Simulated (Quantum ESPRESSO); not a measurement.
Relaxation of cell and atoms, with input and output: CaScB2 (part 1 of 2)

CaScB2 (P4/mmm, 4 atoms in the cell), computed with Kohn-Sham DFT of a periodic cell, LDA, SG15 PBE 1.2, no spin polarisation (Quantum ESPRESSO 7.5).

The structure was made by swapping elements on the sites of another compound; it need not be a known phase.

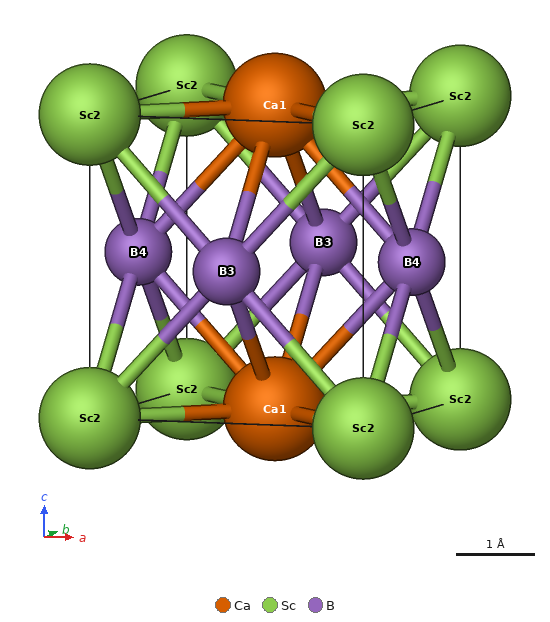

**Figure 1.** The structure as given in the input (ball-and-stick view of the cell of the calculation, seen slightly off an axis; atoms are numbered from 1 in the order of the input). An atom can appear more than once, as a periodic image.

The input:
```
&CONTROL
  calculation = 'vc-relax'
  prefix = 'pwscf'
  outdir = './tmp'
  pseudo_dir = './pseudo'
  tprnfor = .true.
  tstress = .true.
  disk_io = 'low'
  nstep = 40
  forc_conv_thr = 0.0004
  etot_conv_thr = 1d-05
/
&SYSTEM
  ibrav = 0
  nat = 4
  ntyp = 3
  ecutwfc = 70
  nbnd = 21
  input_dft = 'pz'
  occupations = 'smearing'
  smearing = 'fd'
  degauss = 0.00734986
/
&ELECTRONS
  conv_thr = 8d-10
  electron_maxstep = 120
  mixing_beta = 0.5
/
&IONS
  ion_dynamics = 'bfgs'
/
&CELL
  cell_dynamics = 'bfgs'
  press = 0
  press_conv_thr = 0.3
/
ATOMIC_SPECIES
Ca    40.0780 Ca_ONCV_PBE-1.2.upf
Sc    44.9559 Sc_ONCV_PBE-1.2.upf
B     10.8100 B_ONCV_PBE-1.2.upf
CELL_PARAMETERS angstrom
   3.7428099000    0.0000000000    0.0000000000
   0.0000000000    3.7428099000    0.0000000000
   0.0000000000    0.0000000000    3.9392545900
ATOMIC_POSITIONS crystal
Ca     0.5000000000    0.5000000000    0.0000000000
Sc     0.0000000000    0.0000000000    0.0000000000
B      0.5000000000    0.0000000000    0.5000000000
B      0.0000000000    0.5000000000    0.5000000000
K_POINTS automatic
7 7 7 0 0 0
```

Command:
```bash
OMP_NUM_THREADS=1 pw.x -in pw.in > pw.out
```

What the program printed:
```
This program is part of the open-source Quantum ESPRESSO suite
     for quantum simulation of materials; please cite
         "P. Giannozzi et al., J. Phys.:Condens. Matter 21 395502 (2009);
         "P. Giannozzi et al., J. Phys.:Condens. Matter 29 465901 (2017);
         "P. Giannozzi et al., J. Chem. Phys. 152 154105 (2020);
          URL
     in publications or presentations arising from this work. More details at

     IMPORTANT: XC functional enforced from input :
     Exchange-correlation= PZ
                           (   1   1   0   0   0   0   0)
     Any further DFT definition will be discarded
     Please, verify this is what you really want

     Message from routine setup:
     using ibrav=0 with symmetry is DISCOURAGED, use correct ibrav instead

     G-vector sticks info
     --------------------
     sticks:   dense  smooth     PW     G-vecs:    dense   smooth      PW
     Sum        1109    1109    325                29451    29451    4593

     Using Slab Decomposition

     bravais-lattice index     =            0
     lattice parameter (alat)  =       7.0729  a.u.
     unit-cell volume          =     372.3970 (a.u.)^3
     number of atoms/cell      =            4
     number of atomic types    =            3
     number of electrons       =        27.00
     number of Kohn-Sham states=           21
     kinetic-energy cutoff     =      70.0000  Ry
     charge density cutoff     =     280.0000  Ry
     scf convergence threshold =      8.0E-10
     mixing beta               =       0.5000
     number of iterations used =            8  plain     mixing
     energy convergence thresh.=      1.0E-05
     force convergence thresh. =      4.0E-04
     press convergence thresh. =      3.0E-01
     Exchange-correlation= PZ
                           (   1   1   0   0   0   0   0)
     nstep                     =           40

     celldm(1)=   7.072886  celldm(2)=   0.000000  celldm(3)=   0.000000
     celldm(4)=   0.000000  celldm(5)=   0.000000  celldm(6)=   0.000000

     crystal axes: (cart. coord. in units of alat)
               a(1) = (   1.000000   0.000000   0.000000 )
               a(2) = (   0.000000   1.000000   0.000000 )
               a(3) = (   0.000000   0.000000   1.052486 )

     reciprocal axes: (cart. coord. in units 2 pi/alat)
               b(1) = (  1.000000  0.000000  0.000000 )
               b(2) = (  0.000000  1.000000  0.000000 )
               b(3) = (  0.000000  0.000000  0.950132 )

     PseudoPot. # 1 for Ca read from file:
     Ca_ONCV_PBE-1.2.upf
     Pseudo is Norm-conserving, Zval = 10.0
     Generated using ONCVPSP code by D. R. Hamann
     Using radial grid of  602 points,  6 beta functions with:
                l(1) =   0
                l(2) =   0
                l(3) =   1
                l(4) =   1
                l(5) =   2
                l(6) =   2

     PseudoPot. # 2 for Sc read from file:
     Sc_ONCV_PBE-1.2.upf
     Pseudo is Norm-conserving, Zval = 11.0
     Generated using ONCVPSP code by D. R. Hamann
     Using radial grid of  602 points,  6 beta functions with:
                l(1) =   0
                l(2) =   0
                l(3) =   1
                l(4) =   1
                l(5) =   2
                l(6) =   2

     PseudoPot. # 3 for B  read from file:
     B_ONCV_PBE-1.2.upf
     Pseudo is Norm-conserving, Zval =  3.0
     Generated using ONCVPSP code by D. R. Hamann
     Using radial grid of  602 points,  4 beta functions with:
                l(1) =   0
                l(2) =   0
                l(3) =   1
                l(4) =   1

     atomic species   valence    mass     pseudopotential
     Ca               10.00    40.07800     Ca( 1.00)
     Sc               11.00    44.95590     Sc( 1.00)
     B                 3.00    10.81000     B ( 1.00)

     16 Sym. Ops., with inversion, found

   Cartesian axes

     site n.     atom                  positions (alat units)
         1        Ca     tau(   1) = (   0.5000000   0.5000000   0.0000000  )
         2        Sc     tau(   2) = (   0.0000000   0.0000000   0.0000000  )
         3        B      tau(   3) = (   0.5000000   0.0000000   0.5262429  )
         4        B      tau(   4) = (   0.0000000   0.5000000   0.5262429  )

     number of k points=    40  Fermi-Dirac smearing, width (Ry)=  0.0073
                       cart. coord. in units 2pi/alat
        k(    1) = (   0.0000000   0.0000000   0.0000000), wk =   0.0058309
        k(    2) = (   0.0000000   0.0000000   0.1357331), wk =   0.0116618
        k(    3) = (   0.0000000   0.0000000   0.2714661), wk =   0.0116618
        k(    4) = (   0.0000000   0.0000000   0.4071992), wk =   0.0116618
        k(    5) = (   0.0000000   0.1428571   0.0000000), wk =   0.0233236
        k(    6) = (   0.0000000   0.1428571   0.1357331), wk =   0.0466472
        k(    7) = (   0.0000000   0.1428571   0.2714661), wk =   0.0466472
        k(    8) = (   0.0000000   0.1428571   0.4071992), wk =   0.0466472
        k(    9) = (   0.0000000   0.2857143   0.0000000), wk =   0.0233236
        k(   10) = (   0.0000000   0.2857143   0.1357331), wk =   0.0466472
        k(   11) = (   0.0000000   0.2857143   0.2714661), wk =   0.0466472
        k(   12) = (   0.0000000   0.2857143   0.4071992), wk =   0.0466472
        k(   13) = (   0.0000000   0.4285714   0.0000000), wk =   0.0233236
        k(   14) = (   0.0000000   0.4285714   0.1357331), wk =   0.0466472
        k(   15) = (   0.0000000   0.4285714   0.2714661), wk =   0.0466472
        k(   16) = (   0.0000000   0.4285714   0.4071992), wk =   0.0466472
        k(   17) = (   0.1428571   0.1428571   0.0000000), wk =   0.0233236
        k(   18) = (   0.1428571   0.1428571   0.1357331), wk =   0.0466472
        k(   19) = (   0.1428571   0.1428571   0.2714661), wk =   0.0466472
        k(   20) = (   0.1428571   0.1428571   0.4071992), wk =   0.0466472
        k(   21) = (   0.1428571   0.2857143   0.0000000), wk =   0.0466472
        k(   22) = (   0.1428571   0.2857143   0.1357331), wk =   0.0932945
        k(   23) = (   0.1428571   0.2857143   0.2714661), wk =   0.0932945
        k(   24) = (   0.1428571   0.2857143   0.4071992), wk =   0.0932945
        k(   25) = (   0.1428571   0.4285714   0.0000000), wk =   0.0466472
        k(   26) = (   0.1428571   0.4285714   0.1357331), wk =   0.0932945
        k(   27) = (   0.1428571   0.4285714   0.2714661), wk =   0.0932945
        k(   28) = (   0.1428571   0.4285714   0.4071992), wk =   0.0932945
        k(   29) = (   0.2857143   0.2857143   0.0000000), wk =   0.0233236
        k(   30) = (   0.2857143   0.2857143   0.1357331), wk =   0.0466472
        k(   31) = (   0.2857143   0.2857143   0.2714661), wk =   0.0466472
        k(   32) = (   0.2857143   0.2857143   0.4071992), wk =   0.0466472
        k(   33) = (   0.2857143   0.4285714   0.0000000), wk =   0.0466472
        k(   34) = (   0.2857143   0.4285714   0.1357331), wk =   0.0932945
        k(   35) = (   0.2857143   0.4285714   0.2714661), wk =   0.0932945
        k(   36) = (   0.2857143   0.4285714   0.4071992), wk =   0.0932945
        k(   37) = (   0.4285714   0.4285714   0.0000000), wk =   0.0233236
        k(   38) = (   0.4285714   0.4285714   0.1357331), wk =   0.0466472
        k(   39) = (   0.4285714   0.4285714   0.2714661), wk =   0.0466472
        k(   40) = (   0.4285714   0.4285714   0.4071992), wk =   0.0466472

     Dense  grid:    29451 G-vectors     FFT dimensions: (  40,  40,  40)

     Initial potential from superposition of free atoms

     starting charge      26.6151, renormalised to      27.0000
     Starting wfcs are random

     Self-consistent Calculation

     iteration #  1     ecut=    70.00 Ry     beta= 0.50
     Davidson diagonalization with overlap
     ethr =  1.00E-02,  avg # of iterations =  9.4

     total energy              =    -176.24898689 Ry
     estimated scf accuracy    <       0.33385058 Ry

     iteration #  2     ecut=    70.00 Ry     beta= 0.50
     Davidson diagonalization with overlap
     ethr =  1.24E-03,  avg # of iterations =  6.1

     total energy              =    -176.29930132 Ry
     estimated scf accuracy    <       0.55145732 Ry

     iteration #  3     ecut=    70.00 Ry     beta= 0.50
     Davidson diagonalization with overlap
     ethr =  1.24E-03,  avg # of iterations =  2.0

     total energy              =    -176.40220389 Ry
     estimated scf accuracy    <       0.01715001 Ry

     iteration #  4     ecut=    70.00 Ry     beta= 0.50
     Davidson diagonalization with overlap
     ethr =  6.35E-05,  avg # of iterations =  6.2

     total energy              =    -176.40473212 Ry
     estimated scf accuracy    <       0.00281557 Ry

     iteration #  5     ecut=    70.00 Ry     beta= 0.50
     Davidson diagonalization with overlap
     ethr =  1.04E-05,  avg # of iterations =  4.5

     total energy              =    -176.40501378 Ry
     estimated scf accuracy    <       0.00020694 Ry

     iteration #  6     ecut=    70.00 Ry     beta= 0.50
     Davidson diagonalization with overlap
     c_bands:  1 eigenvalues not converged
     c_bands:  1 eigenvalues not converged
     ethr =  7.66E-07,  avg # of iterations =  6.1

     total energy              =    -176.40506664 Ry
     estimated scf accuracy    <       0.00006865 Ry

     iteration #  7     ecut=    70.00 Ry     beta= 0.50
     Davidson diagonalization with overlap
     ethr =  2.54E-07,  avg # of iterations =  2.3

     total energy              =    -176.40507675 Ry
     estimated scf accuracy    <       0.00000100 Ry

     iteration #  8     ecut=    70.00 Ry     beta= 0.50
     Davidson diagonalization with overlap
     ethr =  3.70E-09,  avg # of iterations =  5.0

     total energy              =    -176.40507767 Ry
     estimated scf accuracy    <       0.00000116 Ry

     iteration #  9     ecut=    70.00 Ry     beta= 0.50
     Davidson diagonalization with overlap
     ethr =  3.70E-09,  avg # of iterations =  1.9

     total energy              =    -176.40507778 Ry
     estimated scf accuracy    <       0.00000005 Ry

     iteration # 10     ecut=    70.00 Ry     beta= 0.50
     Davidson diagonalization with overlap
     ethr =  1.82E-10,  avg # of iterations =  4.6

     total energy              =    -176.40507780 Ry
     estimated scf accuracy    <          1.2E-09 Ry

[... 78 further cycles ...]
     iteration #  3     ecut=    70.00 Ry     beta= 0.50
     Davidson diagonalization with overlap
     ethr =  1.10E-03,  avg # of iterations =  1.8

     total energy              =    -176.48631549 Ry
     estimated scf accuracy    <       0.01733271 Ry

     iteration #  4     ecut=    70.00 Ry     beta= 0.50
     Davidson diagonalization with overlap
     ethr =  6.42E-05,  avg # of iterations =  3.4

     total energy              =    -176.48830120 Ry
     estimated scf accuracy    <       0.00151730 Ry

     iteration #  5     ecut=    70.00 Ry     beta= 0.50
     Davidson diagonalization with overlap
     c_bands:  1 eigenvalues not converged
     ethr =  5.62E-06,  avg # of iterations =  7.5

     total energy              =    -176.48874199 Ry
     estimated scf accuracy    <       0.00036219 Ry

     iteration #  6     ecut=    70.00 Ry     beta= 0.50
     Davidson diagonalization with overlap
     ethr =  1.34E-06,  avg # of iterations =  3.4

     total energy              =    -176.48882105 Ry
     estimated scf accuracy    <       0.00001247 Ry

     iteration #  7     ecut=    70.00 Ry     beta= 0.50
     Davidson diagonalization with overlap
     ethr =  4.62E-08,  avg # of iterations =  3.9

     total energy              =    -176.48882338 Ry
     estimated scf accuracy    <       0.00000146 Ry

     iteration #  8     ecut=    70.00 Ry     beta= 0.50
     Davidson diagonalization with overlap
     ethr =  5.42E-09,  avg # of iterations =  3.5

     total energy              =    -176.48882383 Ry
     estimated scf accuracy    <       0.00000019 Ry

     iteration #  9     ecut=    70.00 Ry     beta= 0.50
     Davidson diagonalization with overlap
     ethr =  7.03E-10,  avg # of iterations =  3.0

     total energy              =    -176.48882386 Ry
     estimated scf accuracy    <          3.0E-09 Ry

     iteration # 10     ecut=    70.00 Ry     beta= 0.50
     Davidson diagonalization with overlap
     ethr =  1.11E-11,  avg # of iterations =  5.1

     total energy              =    -176.48882387 Ry
     estimated scf accuracy    <          1.0E-10 Ry

     iteration # 11     ecut=    70.00 Ry     beta= 0.50
     Davidson diagonalization with overlap
     ethr =  3.85E-13,  avg # of iterations =  4.0

     total energy              =    -176.48882387 Ry
     estimated scf accuracy    <          5.8E-11 Ry

     iteration # 12     ecut=    70.00 Ry     beta= 0.50
     Davidson diagonalization with overlap
     ethr =  2.16E-13,  avg # of iterations =  2.3

     End of self-consistent calculation

          k = 0.0000 0.0000 0.0000 (  3795 PWs)   bands (ev):

   -38.5248 -28.8413 -17.1414 -17.1414 -16.8523 -10.0136 -10.0136  -9.4897
     1.5966   4.4779   9.0649   9.0649  10.3937  10.8189  12.0917  13.1851
    13.1851  13.7576  13.7576  13.9357  15.1045

          k = 0.0000 0.0000 0.1811 (  3751 PWs)   bands (ev):

   -38.5121 -28.8141 -17.1272 -17.1272 -16.9613  -9.9811  -9.9811  -9.7115
     1.9670   4.7513   8.7125   8.7125  10.2864  10.9916  12.2300  12.6892
    12.6892  13.3670  14.1991  14.3628  14.3628

          k = 0.0000 0.0000 0.3622 (  3731 PWs)   bands (ev):

   -38.4835 -28.7521 -17.2001 -17.0952 -17.0952 -10.1824  -9.9067  -9.9067
     2.9799   5.5652   8.0311   8.0311   8.7918  11.0073  11.4233  11.9495
    11.9495  13.5032  15.5514  15.5521  15.8352

          k = 0.0000 0.0000 0.5433 (  3751 PWs)   bands (ev):

   -38.4604 -28.7015 -17.3862 -17.0693 -17.0693 -10.5369  -9.8458  -9.8458
     4.3804   6.8382   6.8842   7.5545   7.5545   8.8050  11.4603  11.4603
    11.8276  15.3521  15.5702  17.0502  17.0502

          k = 0.0000 0.1226 0.0000 (  3748 PWs)   bands (ev):
```

The LDA cell relaxation behind this (4 atoms in its input) took 7.8 min (wall time) on one thread of Intel Xeon Platinum 8488C (Sapphire Rapids). The host was shared with other jobs.
